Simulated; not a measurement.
# SnBr₂: zone-centre modes as displacements

SnBr₂ in the trigonal space group P3̄m1. Drawn is one of the zone-centre modes. The arrows give direction and relative size of each atom's displacement. Modes computed with PBEsol by density-functional perturbation theory on 3 × 3 × 2 wavevectors (a plane-wave cutoff of 420 eV and 6 × 6 × 4 k-points), at the computed lattice constants.

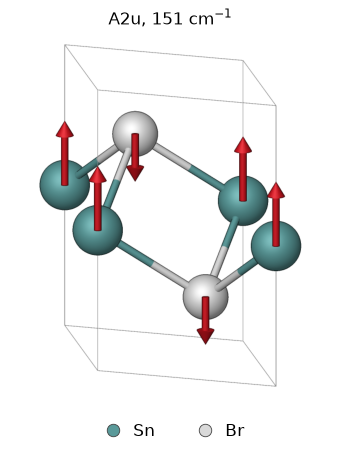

The A2u mode at 151 cm⁻¹: Sn has 57 % of the kinetic energy. It absorbs infrared light. For polar vibrations these are the transverse frequencies; the longitudinal partner, which the crystal's own electric field lifts, lies higher.

Away from the zone centre this structure has imaginary frequencies with PBEsol, so it isn't stable at this level.

Whether SnBr₂ takes this structure at room conditions isn't tested here. Its layers are held together partly by dispersion forces, which PBEsol leaves out, so spacings and soft modes between them are uncertain.

Cost of the run (DFPT phonons, PBEsol, SnBr2, 3 atoms, k-mesh 6×6×4, cutoff 420 eV, q-mesh 3×3×2): 2.4 min of wall time on 2 threads of Intel Xeon Platinum 8488C (Sapphire Rapids), shared host.
